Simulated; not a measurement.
# CdI₂: the dielectric function

CdI₂, trigonal, space group P3̄m1 (No. 164), with a = 4.244 Å and c = 6.859 Å. The run used PBE, from independent transitions between the bands, on a mesh of 9 × 9 × 4 k-points, with Gaussian lines of 0.25 eV full width.

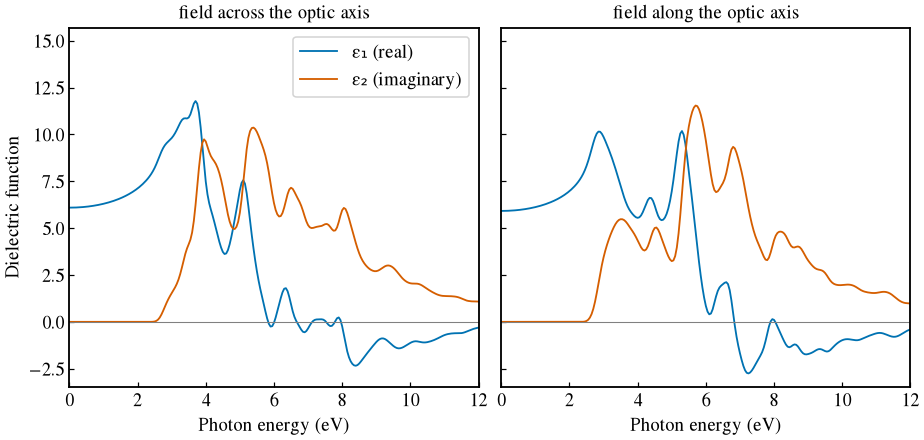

The curve of ε₁ starts from ε∞ = 6.09 with the field across the optic axis, which gives a refractive index of 2.47 for light well below the gap. ε₂ is largest at 5.4 eV, where it reaches 10.4, with further clear peaks at 4.0, 6.5 and 8.1 eV. With the field along the optic axis, ε₁ starts from 5.92 (an index of 2.43). ε₂ is largest at 5.7 eV, where it reaches 11.5, with further clear peaks at 3.5, 4.5 and 6.8 eV. ε₁ first turns negative at 6.8 eV. The smallest vertical gap on the mesh is 2.63 eV.

Weak waves in the curves can still stem from the k-mesh. The attraction between electron and hole is left out; it would move strength to lower energies. Local fields are left out too. The smallest gap of all, 2.40 eV on the mesh, is indirect; the weak absorption that sets in there needs phonons and is missing here. PBE as a rule gives too small gaps, so direct absorption probably starts at a higher energy in the real crystal. Spin–orbit coupling, sizeable for I, isn't included.

Unless a measurement is named, the values are calculated.

Run time: 34 s on 4 threads of Intel Xeon 6975P-C (Granite Rapids), shared host (SCF and optical response, PBE, CdI2, 3 atoms, k-mesh 6×6×4, cutoff 420 eV, dense mesh 9×9×4).
